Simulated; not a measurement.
# Atoms in Al₄C₃

Al₄C₃ (space group R3̄m, No. 166), with a = 3.338 Å and c = 24.980 Å. This is the relaxed structure, by PBEsol.

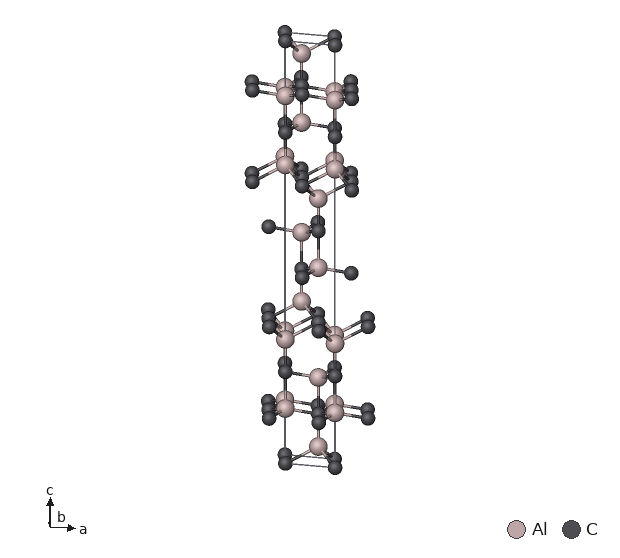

Atoms beyond the cell are drawn where they complete the neighbours of those inside.

Each Al has four C neighbours, 1.92–2.17 Å away, at the corners of a distorted tetrahedron. The AlC₄ tetrahedra share edges and corners with one another. The bonds link all atoms into one three-dimensional net.

With 3 formula units in a cell of 241.1 Å³ the density is 2.98 g/cm³. The structure is taken as given: this run doesn't tell whether it is the form that the compound takes at room conditions.

Run time: 19 s on 4 threads of Arm Neoverse V2, shared host (cell relaxation, PBEsol, Al4C3, 7 atoms, k-mesh 12×12×12, cutoff 420 eV).
